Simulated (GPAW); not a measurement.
# Energy loss in CdS at growing momentum

Hawleyite (CdS), cubic, space group F4̄3m (No. 216), with a = 5.833 Å. GPAW computed the loss function with LDA in the random-phase approximation, with local fields, on 10 × 10 × 10 k-points and with Lorentzian lines of 0.40 eV full width. Each curve belongs to one momentum that the fast electron hands over, and is widened by a Gaussian of 0.8 eV, much as a spectrometer would do.

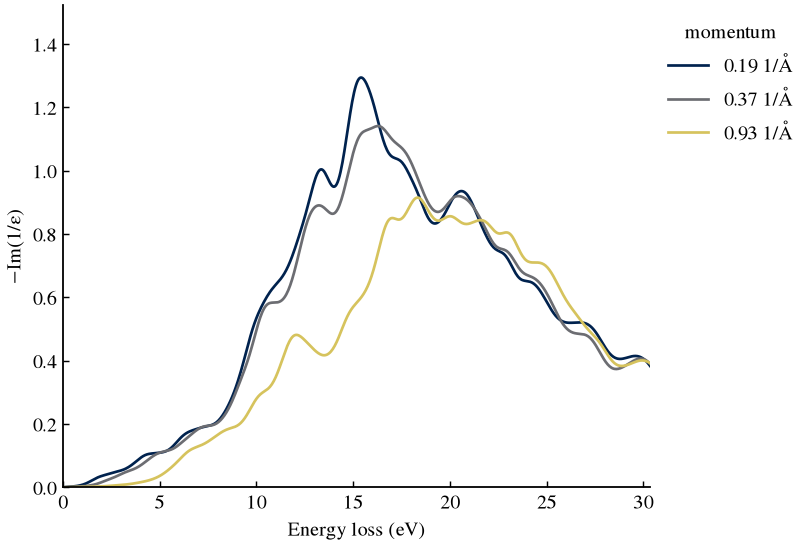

```
momentum (1/Å)  highest point (eV)  its height
          0.19                15.4        1.29
          0.37                16.3        1.14
          0.93                18.4        0.92
```

The highest point moves up with momentum, from 15.4 to 18.4 eV. Such a step can come from weight that passes from one maximum to another, rather than from one excitation that shifts. The momentum points along a body diagonal of the cube.

The run also holds curves at 1.49 and 2.24 1/Å, not shown here: the loss there is too flat to have a clear peak. Small ripples in the curves can come from the mesh.

Run time: 22 s on 12 MPI ranks of Arm Neoverse V1, shared host (GPAW, whole script, LDA, CdS, 2 atoms, k-mesh 10×10×10, cutoff 450 eV, screening cutoff 50 eV).
